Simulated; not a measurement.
**BAs under uniaxial strain along [110]**

How do the gap, the valleys and the masses of BAs change under stress along [110]? The cell was relaxed beforehand at this level; its volume lies 0.3 % over that of the starting entry.

Program: an electronic-structure code. Level of theory: DFT r2SCAN, spin-orbit coupling, plane waves, PAW; PAW set soft_1. Results are calculated unless marked as measured.

### Step 1. The starting structure

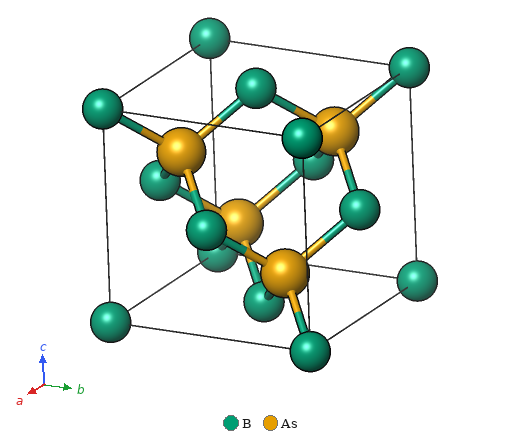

The cell as given, slightly off an axis (boron teal, arsenic orange). This picture shows the conventional cell, with its axes. Bonds to atoms that aren't drawn are left out. Some periodic images of atoms are drawn too.

### Step 2. Tight relaxation

The runs that follow take small differences, which need a base closer to rest than an ordinary relaxation gives.

File input.yaml:

```yaml
crystal:
  lattice:
    - [0.0, 2.3912138753, 2.3912138753]
    - [2.3912138753, 0.0, 2.3912138753]
    - [2.3912138753, 2.3912138753, 0.0]
  atoms:
    - { symbol: B, position: [0.0, 0.0, 0.0] }
    - { symbol: As, position: [0.75, 0.75, 0.75] }
kpoints:
  mp_grid: { grid: [8, 8, 8] }
hamiltonian:
  xc: r2scan
  pseudopotentials: { kind: paw_fr, paw: { folder: soft_1 } }
scf:
  occupations: { method: fixed }
output:
  forces: true
  stress: true
  eigenvalues: true
magnetization:
  noncollinear: true
  spin_orbit: true
relax:
  adjacent_minimum: "off"
  f_tol: 0.001
  max_steps: 60
  cell: { stress_tol: 0.01 }
```

Run with:

```sh
$ dft run input.yaml --threads 4 --pin off --max-ram 9216MiB --backend cpu --events-out ev --progress --plain --runs-dir out
```

Numbers of over 12 decimals in the logs are rounded to 6 here.

Output:

```text
Engine: dft, x86_64-unknown-linux-gnu
Pseudopotentials: kind: paw_fr
Pseudopotential: B, paw, valence charge 3, recommended cutoff 500 eV (meta_gga), soft_1/B.paw
Pseudopotential: As, paw, valence charge 15, recommended cutoff 500 eV (meta_gga), soft_1/As.paw
Functional definition: r2SCAN
  parameter k0 = 0.174
  parameter k1 = 0.065
  parameter a1 = 4.9479
[...]
F+E_penalty+E_count = -5018.34356147 eV   max|allowed force component| = 2.125e-16 eV/Å   (the final SCF, on the basis selected at the relaxed cell)
  cell:  # Å, volume = 27.3455 Å³
    - [0.0, 2.3912138753, 2.3912138753]
    - [2.3912138753, 0.0, 2.3912138753]
    - [2.3912138753, 2.3912138753, 0.0]
  atoms:
    - { symbol: B, position: [0.0, 0.0, 0.0] }
    - { symbol: As, position: [0.75, 0.75, 0.75] }
[key lines of the parts left out:]
SCF converged after 5 iterations
Magnetization: |M| = 0.0000 μB,  M = (+0.0000, +0.0000, +0.0000) μB
Free energy (F): -5018.343561 eV
Fermi energy:    10.626505 eV
P = ⅓ Tr σ = 0.0011 GPa (0.011 kbar)
```

Wall time 26 s (4 threads of Intel Xeon at 2.50GHz (Skylake/Cascade Lake), shared host); peak memory 0.55 GiB; 52 s of CPU time.

Little changed from the start: no atom moved by 0.005 Å and no cell edge by 0.1 %.

This step gave:

| Quantity | Value |
| --- | --- |
| free energy | -5018.3436 eV |
| pressure | 0.001100 GPa |
| energy per atom | -2509.1718 eV |
| volume per atom | 13.67 Å³/atom |
| VBM k | 0, 0, 0 |
| CBM k | 0, 0.375, 0.375 |
| gap on the ground-state mesh | 1.318 eV |
| direct gap on the ground-state mesh | 3.237 eV |

### Step 3. Cell, strain +0 %

A single point: the atoms stay put, and the electrons are solved self-consistently.

The unstrained member of the series.

Changes to input.yaml since step 2:

```diff
@@ -14,3 +14,3 @@
 scf:
-  occupations: { method: fixed }
+  occupations: { method: gaussian, width: 0.02 }
 output:
@@ -22,6 +22 @@
   spin_orbit: true
-relax:
-  adjacent_minimum: "off"
-  f_tol: 0.001
-  max_steps: 60
-  cell: { stress_tol: 0.01 }
```

Output:

```text
[...]
Crystal: 2 atoms, lattice volume = 27.345 Å³
Basis set: ecut = 500 eV, 725 PW (Γ), exchange–correlation on 100×100×100 points (64 copies of the dense FFT grid, shifted against one another)
Bands: 26, of which v1, the nominal top of the filled ones, is band 18 counted from 1 (17 counted from 0)
[...]
k-point 1: bands = [... 14 lower, 10.0242, 10.0242, 10.1598, 10.1615, 14.1943, 14.1943, 14.5557, 14.5557, ... 4 higher]
  k-point 2: bands = [... 14 lower, 9.2658, 9.2658, 9.4064, 9.4085, 13.8898, 13.8898, 15.4076, 15.4076, ... 4 higher]
  k-point 28: bands = [... 14 lower, 4.7646, 4.9057, 5.1439, 5.1608, 16.2579, 16.2654, 17.0007, 17.0029, ... 4 higher]
[key lines of the parts left out:]
SCF converged after 8 iterations
Magnetization: |M| = 0.0000 μB,  M = (+0.0000, +0.0000, +0.0000) μB
Free energy (F): -5018.343561 eV
Fermi energy:    11.285308 eV
P = ⅓ Tr σ = 0.0011 GPa (0.011 kbar)
```

The job ended after 16 s (4 threads; peak memory 0.52 GiB).

The pressure is 0.00 GPa.

The run ends at a pressure of 0.00 GPa.

### Step 4. Band edges, strain +0 %

The curvature is taken from levels at small steps around each extremum, in 13 directions and at two step lengths.

input.yaml, the sections that differ from step 3:

```yaml
scf:
  occupations: { method: gaussian, width: 0.01 }
  n_extra_bands: 16
output:
  eigenvalues: true
  eigenstates:
    kpoints:
      - [0.0, 0.3965997, 0.3965997]
      - [0.0, 0.399644288, 0.399644288]
      - [0.003044588, 0.3965997, 0.399644288]
      - [0.003044588, 0.399644288, 0.3965997]
      - [0.002152849, 0.398752549, 0.400905398]
      - [-0.002152849, 0.398752549, 0.3965997]
      - [0.002152849, 0.400905398, 0.398752549]
      - [-0.002152849, 0.3965997, 0.398752549]
      [... 98 more points cut here ...]
checkpoint:
  read: start.run
  write: ck
  compress: false
  write_wavefunctions: false
  write_every: 100000
# crystal, kpoints, hamiltonian, magnetization: as in step 3
```

Output:

```text
[...]
Crystal: 2 atoms, lattice volume = 27.345 Å³
Basis set: ecut = 500 eV, 725 PW (Γ), exchange–correlation on 100×100×100 points (64 copies of the dense FFT grid, shifted against one another)
Bands: 34, of which v1, the nominal top of the filled ones, is band 18 counted from 1 (17 counted from 0)
Symmetry: 24 space group operations + 24 with time reversal
[...]
k-point 0: bands = [... 14 lower, 10.6265, 10.6265, 10.6265, 10.6265, 13.8637, 13.8637, 14.0633, 14.0633, ... 12 higher]
  k-point 1: bands = [... 14 lower, 10.0242, 10.0242, 10.1598, 10.1615, 14.1943, 14.1943, 14.5557, 14.5557, ... 12 higher]
  k-point 2: bands = [... 14 lower, 9.2658, 9.2658, 9.4064, 9.4085, 13.8898, 13.8898, 15.4076, 15.4076, ... 12 higher]
  k-point 28: bands = [... 14 lower, 4.7646, 4.9057, 5.1439, 5.1608, 16.2579, 16.2654, 17.0007, 17.0029, ... 12 higher]
[key lines of the parts left out:]
SCF converged after 2 iterations
Magnetization: |M| = 0.0000 μB,  M = (+0.0000, +0.0000, +0.0000) μB
Free energy (F): -5018.343561 eV
Fermi energy:    11.285432 eV
```

It took 21 s on 4 threads; peak memory 0.53 GiB; 66 s of CPU time.

Principal masses from central differences at 0.008 and 0.03 1/Å; none where several bands meet, where no mass tensor could be fitted or where the gap at the point is too small for a parabola. Band extrema:

| band | point | k1 | k2 | k3 | valleys in the zone | degeneracy | E - E_VBM (eV) | direct gap there (eV) | m1 (m_e) | m2 (m_e) | m3 (m_e) | DOS mass of one valley (m_e) | conductivity mass (m_e) | non-parabolicity (1/eV) |
| --- | --- | --- | --- | --- | --- | --- | --- | --- | --- | --- | --- | --- | --- | --- |
| conduction | Γ-X | 0 | 0.3966 | 0.3966 | 6 | 2 | 1.306 | 5.354 | 0.209 | 0.209 | 1.07 | 0.359 | 0.285 | - |
| valence | Γ | 0 | 0 | 0 | 1 | 4 | 0 | 3.237 | - | - | - | - | - | - |

The gap is 1.306 eV.

### Step 5. Cell, strain -0.5 %

The strain along the axis is imposed. The two axes across it are adjusted in a few runs until their stresses vanish, with the ions relaxed where symmetry leaves them free; the last run is shown.

The cell differs from the one that the last finished run ended in (c 3.382 → 3.365 Å; other edges change by under 0.2 %).

input.yaml, the sections that differ from step 4:

```yaml
crystal:
  lattice:
    - [-0.0060805207, 2.3853383266, 2.3939309187]
    - [2.3853383266, -0.0060805207, 2.3939309187]
    - [2.3792578059, 2.3792578059, 0.0]
  atoms:
    - { symbol: B, position: [0.0, 0.0, 0.0] }
    - { symbol: As, position: [0.75, 0.75, 0.75] }
scf:
  occupations: { method: gaussian, width: 0.02 }
output:
  forces: true
  stress: true
  eigenvalues: true
relax:
  adjacent_minimum: "off"
  f_tol: 0.001
  max_steps: 60
# kpoints, hamiltonian, magnetization: as in step 4
# checkpoint: removed
```

Output:

```text
[...]
k-point 94: bands = [... 14 lower, 6.2498, 6.2498, 6.4038, 6.4038, 12.2305, 12.2305, 12.3744, 12.3744, ... 4 higher]
--- Relaxed structure (4 steps of the walk, 4 accepted, 0 SCFs on fresh bases) ---
  F+E_penalty+E_count = -5018.34287055 eV   max|allowed force component| = 3.276e-5 eV/Å
  atoms:
    - { symbol: B, position: [0.00020834, 0.00020834, -0.00020834] }
    - { symbol: As, position: [0.749792, 0.749792, 0.750208] }
[key lines of the parts left out:]
SCF converged after 2 iterations
Magnetization: |M| = 0.0000 μB,  M = (+0.0000, +0.0000, +0.0000) μB
Free energy (F): -5018.342871 eV
Fermi energy:    11.344239 eV
P = ⅓ Tr σ = 0.5428 GPa (5.428 kbar)
```

Run time: 86 s. Hardware: 4 threads; peak memory 0.64 GiB.

No atom moved by 0.005 Å in the relaxation.

With a free strain of +0.01 % and +0.11 %, built into this cell, the stress on the free axes is gone.

### Step 6. Band edges, strain -0.5 %

File input.yaml:

```yaml
crystal:
  lattice:
    - [-0.0060805207, 2.3853383266, 2.3939309187]
    - [2.3853383266, -0.0060805207, 2.3939309187]
    - [2.3792578059, 2.3792578059, 0.0]
  atoms:
    - { symbol: B, position: [0.0002083397, 0.0002083397, -0.0002083397] }
    - { symbol: As, position: [0.7497916603, 0.7497916603, 0.7502083397] }
kpoints:
  mp_grid: { grid: [8, 8, 8] }
hamiltonian:
  xc: r2scan
  pseudopotentials: { kind: paw_fr, paw: { folder: soft_1 } }
scf:
  occupations: { method: gaussian, width: 0.01 }
  n_extra_bands: 16
output:
  eigenvalues: true
  eigenstates:
    kpoints:
      - [0.000221276, 0.397416906, 0.397638182]
      - [0.000213534, 0.400454013, 0.400667547]
      - [0.003258383, 0.397409164, 0.400667547]
      - [0.003269323, 0.400464954, 0.397638182]
      - [0.00236336, 0.399558991, 0.401922351]
      - [-0.001931758, 0.39956994, 0.397638182]
      - [0.002371096, 0.40171976, 0.399780267]
      - [-0.001939494, 0.39740917, 0.399780267]
      [... 151 more points cut here ...]
magnetization:
  noncollinear: true
  spin_orbit: true
checkpoint:
  read: start.run
  write: ck
  compress: false
  write_wavefunctions: false
  write_every: 100000
```

Output:

```text
[...]
Crystal: 2 atoms, lattice volume = 27.242 Å³
Basis set: ecut = 500 eV, 713 PW (Γ), exchange–correlation on 100×100×100 points (64 copies of the dense FFT grid, shifted against one another)
Bands: 34, of which v1, the nominal top of the filled ones, is band 18 counted from 1 (17 counted from 0)
Symmetry: 4 space group operations + 4 with time reversal
[...]
k-point 0: bands = [... 14 lower, 10.6691, 10.6691, 10.7052, 10.7052, 13.9196, 13.9196, 14.1075, 14.1075, ... 12 higher]
  k-point 1: bands = [... 14 lower, 10.0698, 10.0727, 10.2065, 10.2083, 14.2473, 14.2533, 14.6013, 14.6085, ... 12 higher]
  k-point 2: bands = [... 14 lower, 9.3048, 9.3056, 9.4468, 9.4489, 13.9387, 13.9390, 15.4645, 15.4667, ... 12 higher]
  k-point 94: bands = [... 14 lower, 6.2498, 6.2498, 6.4038, 6.4038, 12.2305, 12.2305, 12.3744, 12.3744, ... 12 higher]
[key lines of the parts left out:]
SCF converged after 2 iterations
Magnetization: |M| = 0.0000 μB,  M = (+0.0000, +0.0000, +0.0000) μB
Free energy (F): -5018.342871 eV
Fermi energy:    11.344399 eV
```

The job ended after 39 s (4 threads; peak memory 0.65 GiB; 2.2 min of CPU time).

Principal masses from central differences at 0.008 and 0.03 1/Å; none where several bands meet, where no mass tensor could be fitted or where the gap at the point is too small for a parabola; none for the valence maximum, since another band lies close below it and the curvature changes within a few kT or between the two step lengths. Band extrema:

```csv
band,point,k1,k2,k3,valleys in the zone,degeneracy,E - E_VBM (eV),direct gap there (eV),m1 (m_e),m2 (m_e),m3 (m_e),DOS mass of one valley (m_e),conductivity mass (m_e),non-parabolicity (1/eV)
conduction,Γ-X,2.00e-4,0.3974,0.3976,4,2,1.267,5.362,0.208,0.209,1.06,0.359,0.285,-
conduction,Γ-X,0.3982,0.3982,0,2,2,1.314,5.37,0.196,0.223,1.08,0.361,0.285,-
valence,Γ,0,0,0,1,2,0,3.215,-,-,-,-,-,-
```

The gap is 1.267 eV, -40 meV against the first member of the series.

### Step 7. Cell, strain +0.5 %

The cell differs from the one that the last finished run ended in (c 3.365 → 3.399 Å, α 60.1 → 59.9°, β 60.1 → 59.9°; other edges change by under 0.2 %).

input.yaml, the sections that differ from step 6:

```yaml
crystal:
  lattice:
    - [0.0060805207, 2.397089424, 2.3884968319]
    - [2.397089424, 0.0060805207, 2.3884968319]
    - [2.4031699447, 2.4031699447, 0.0]
  atoms:
    - { symbol: B, position: [0.0, 0.0, 0.0] }
    - { symbol: As, position: [0.75, 0.75, 0.75] }
scf:
  occupations: { method: gaussian, width: 0.02 }
output:
  forces: true
  stress: true
  eigenvalues: true
relax:
  adjacent_minimum: "off"
  f_tol: 0.001
  max_steps: 60
# kpoints, hamiltonian, magnetization: as in step 6
# checkpoint: removed
```

Output:

```text
[...]
Crystal: 2 atoms, lattice volume = 27.449 Å³
Basis set: ecut = 500 eV, 725 PW (Γ), exchange–correlation on 100×100×100 points (64 copies of the dense FFT grid, shifted against one another)
Bands: 26, of which v1, the nominal top of the filled ones, is band 18 counted from 1 (17 counted from 0)
[...]
k-point 94: bands = [... 14 lower, 6.1184, 6.1184, 6.2709, 6.2709, 12.0631, 12.0631, 12.1996, 12.1996, ... 4 higher]
--- Relaxed structure (4 steps of the walk, 4 accepted, 0 SCFs on fresh bases) ---
  F+E_penalty+E_count = -5018.34288798 eV   max|allowed force component| = 3.124e-5 eV/Å
  atoms:
    - { symbol: B, position: [-0.000202714, -0.000202714, 0.000202714] }
    - { symbol: As, position: [0.750203, 0.750203, 0.749797] }
[key lines of the parts left out:]
SCF converged after 2 iterations
Magnetization: |M| = 0.0000 μB,  M = (+0.0000, +0.0000, +0.0000) μB
Free energy (F): -5018.342888 eV
Fermi energy:    11.219584 eV
P = ⅓ Tr σ = -0.5245 GPa (-5.245 kbar)
```

Elapsed: 80 s, on 4 threads; peak memory 0.65 GiB.

No atom moved by 0.005 Å in the relaxation.

With a free strain of -0.01 % and -0.11 %, built into this cell, the stress on the free axes is gone.

### Step 8. Band edges, strain +0.5 %

File input.yaml:

```yaml
crystal:
  lattice:
    - [0.0060805207, 2.397089424, 2.3884968319]
    - [2.397089424, 0.0060805207, 2.3884968319]
    - [2.4031699447, 2.4031699447, 0.0]
  atoms:
    - { symbol: B, position: [-0.0002027136, -0.0002027136, 0.0002027136] }
    - { symbol: As, position: [0.7502027136, 0.7502027136, 0.7497972864] }
kpoints:
  mp_grid: { grid: [8, 8, 8] }
hamiltonian:
  xc: r2scan
  pseudopotentials: { kind: paw_fr, paw: { folder: soft_1 } }
scf:
  occupations: { method: gaussian, width: 0.01 }
  n_extra_bands: 16
output:
  eigenvalues: true
  eigenstates:
    kpoints:
      - [-0.000221384, 0.397189358, 0.396967975]
      - [-0.000213642, 0.400241427, 0.400027786]
      - [0.002830686, 0.3971971, 0.400027786]
      - [0.002819745, 0.400230487, 0.396967975]
      - [0.00194223, 0.399352971, 0.401295201]
      - [-0.002374048, 0.399342022, 0.396967975]
      - [0.001934494, 0.4014979, 0.399131588]
      - [-0.002366312, 0.397197094, 0.399131588]
      [... 151 more points cut here ...]
magnetization:
  noncollinear: true
  spin_orbit: true
checkpoint:
  read: start.run
  write: ck
  compress: false
  write_wavefunctions: false
  write_every: 100000
```

Output:

```text
[...]
Crystal: 2 atoms, lattice volume = 27.449 Å³
Basis set: ecut = 500 eV, 725 PW (Γ), exchange–correlation on 100×100×100 points (64 copies of the dense FFT grid, shifted against one another)
Bands: 34, of which v1, the nominal top of the filled ones, is band 18 counted from 1 (17 counted from 0)
Symmetry: 4 space group operations + 4 with time reversal
[...]
k-point 0: bands = [... 14 lower, 10.5535, 10.5535, 10.5845, 10.5845, 13.7951, 13.7951, 13.9741, 13.9741, ... 12 higher]
  k-point 1: bands = [... 14 lower, 9.9761, 9.9787, 10.1133, 10.1151, 14.1349, 14.1416, 14.4852, 14.4968, ... 12 higher]
  k-point 2: bands = [... 14 lower, 9.2254, 9.2261, 9.3675, 9.3695, 13.8413, 13.8417, 15.3422, 15.3450, ... 12 higher]
  k-point 94: bands = [... 14 lower, 6.1184, 6.1184, 6.2709, 6.2709, 12.0631, 12.0631, 12.1996, 12.1996, ... 12 higher]
[key lines of the parts left out:]
SCF converged after 2 iterations
Magnetization: |M| = 0.0000 μB,  M = (+0.0000, +0.0000, +0.0000) μB
Free energy (F): -5018.342888 eV
Fermi energy:    11.219665 eV
```

Run time: 37 s. Hardware: 4 threads; peak memory 0.65 GiB; 2.3 min of CPU time.

Principal masses from central differences at 0.008 and 0.03 1/Å; none where several bands meet, where no mass tensor could be fitted or where the gap at the point is too small for a parabola; none for the valence maximum, since another band lies close below it and the curvature changes within a few kT or between the two step lengths. Band extrema:

```
      band  point        k1      k2     k3  valleys in the zone  degeneracy  E - E_VBM (eV)  direct gap there (eV)  m1 (m_e)  m2 (m_e)  m3 (m_e)  DOS mass of one valley (m_e)  conductivity mass (m_e)  non-parabolicity (1/eV)
conduction    Γ-X  -2.00e-4  0.3972  0.397                    4           2            1.31                  5.347     0.209     0.209      1.07                          0.36                    0.285                        -
conduction    Γ-X    0.3977  0.3977      0                    2           2           1.258                  5.324     0.197     0.223      1.07                         0.361                    0.286                        -
   valence      Γ         0       0      0                    1           2               0                  3.211         -         -         -                             -                        -                        -
```

The gap is 1.258 eV, -48 meV against the first member of the series.

### Step 9. Cell, strain -1 %

The cell differs from the one that the last finished run ended in (c 3.399 → 3.348 Å, α 59.9 → 60.3°, β 59.9 → 60.3°; other edges change by under 0.2 %).

input.yaml, the sections that differ from step 8:

```yaml
crystal:
  lattice:
    - [-0.0121610414, 2.379462778, 2.3966479622]
    - [2.379462778, -0.0121610414, 2.3966479622]
    - [2.3673017365, 2.3673017365, 0.0]
  atoms:
    - { symbol: B, position: [0.0, 0.0, 0.0] }
    - { symbol: As, position: [0.75, 0.75, 0.75] }
scf:
  occupations: { method: gaussian, width: 0.02 }
output:
  forces: true
  stress: true
  eigenvalues: true
relax:
  adjacent_minimum: "off"
  f_tol: 0.001
  max_steps: 60
# kpoints, hamiltonian, magnetization: as in step 8
# checkpoint: removed
```

Output:

```text
[...]
Crystal: 2 atoms, lattice volume = 27.138 Å³
Basis set: ecut = 500 eV, 705 PW (Γ), exchange–correlation on 100×100×100 points (64 copies of the dense FFT grid, shifted against one another)
Bands: 26, of which v1, the nominal top of the filled ones, is band 18 counted from 1 (17 counted from 0)
[...]
k-point 94: bands = [... 14 lower, 6.2901, 6.2901, 6.4994, 6.4994, 12.2659, 12.2659, 12.5141, 12.5141, ... 4 higher]
--- Relaxed structure (4 steps of the walk, 4 accepted, 0 SCFs on fresh bases) ---
  F+E_penalty+E_count = -5018.34076539 eV   max|allowed force component| = 6.516e-5 eV/Å
  atoms:
    - { symbol: B, position: [0.000422311, 0.000422311, -0.000422311] }
    - { symbol: As, position: [0.749578, 0.749578, 0.750422] }
[key lines of the parts left out:]
SCF converged after 2 iterations
Magnetization: |M| = 0.0000 μB,  M = (+0.0000, +0.0000, +0.0000) μB
Free energy (F): -5018.340765 eV
Fermi energy:    11.406333 eV
P = ⅓ Tr σ = 1.1010 GPa (11.010 kbar)
```

Wall time 67 s (4 threads); peak memory 0.65 GiB.

No atom moved by 0.005 Å in the relaxation.

With a free strain of +0.02 % and +0.23 %, built into this cell, the stress on the free axes is gone.

(Part 1 of 3 ends here.)

[Launcher and loader lines and one remark on files are left out of these logs.]

[Logs are printed without paths, hosts, clocks, repeated set-up lines and the standing remarks that a program may print on its own settings, such as how far it seeks lower states.]

[Hosts, paths, dates, database ids (printed as entryN), source tags and the programs' standing remarks are cut or masked in the printed files.]
